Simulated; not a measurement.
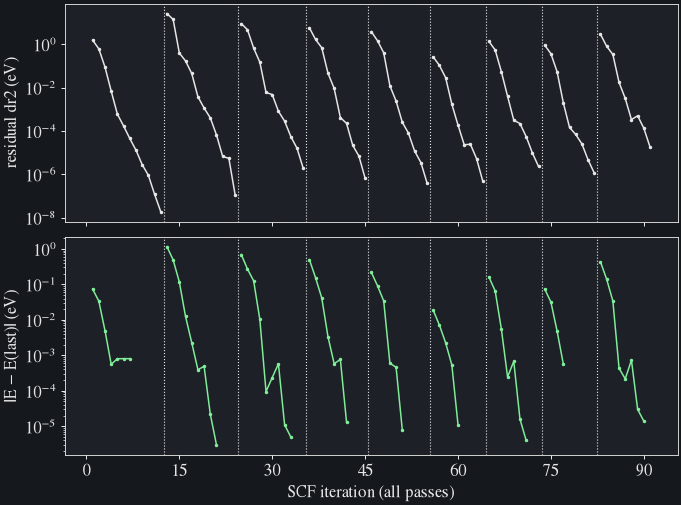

The plot shows the SCF iterations of a calculation: density residual dr2, distance of the Harris–Foulkes energy from its last value in each pass. Each stretch between dotted lines is the SCF of one geometry step of a relaxation. Energy differences below 3 × 10⁻⁶ eV aren't drawn. The starting density is a sum of atomic densities corrected by a trained network.

System: Ta$_{3}$Cu$_{4}$N$_{3}$ (interface cell, 30 atoms in the cell).
Method: DFT PBE, scalar-relativistic, plane waves, PAW; cutoff 420 eV, 9×9×2 k-mesh, Gaussian smearing of 0.1 eV.

> How did this run end?

It was still iterating, at step 91, when the time limit ended it. There are 9 passes, of 12, 12, 11, 10, 10, 9, 9, 9 and 9 iterations. In pass 9, the residual is still falling at the last step (down to 1.8 × 10⁻⁵).

Timing: the PBE cell relaxation behind this (30 atoms in its input) was stopped at its time limit after 29 min of wall time on 4 threads of Intel Xeon 6975P-C (Granite Rapids), with a peak memory of 5.5 GiB. The host was shared, so the time is rough. The program was a development build.
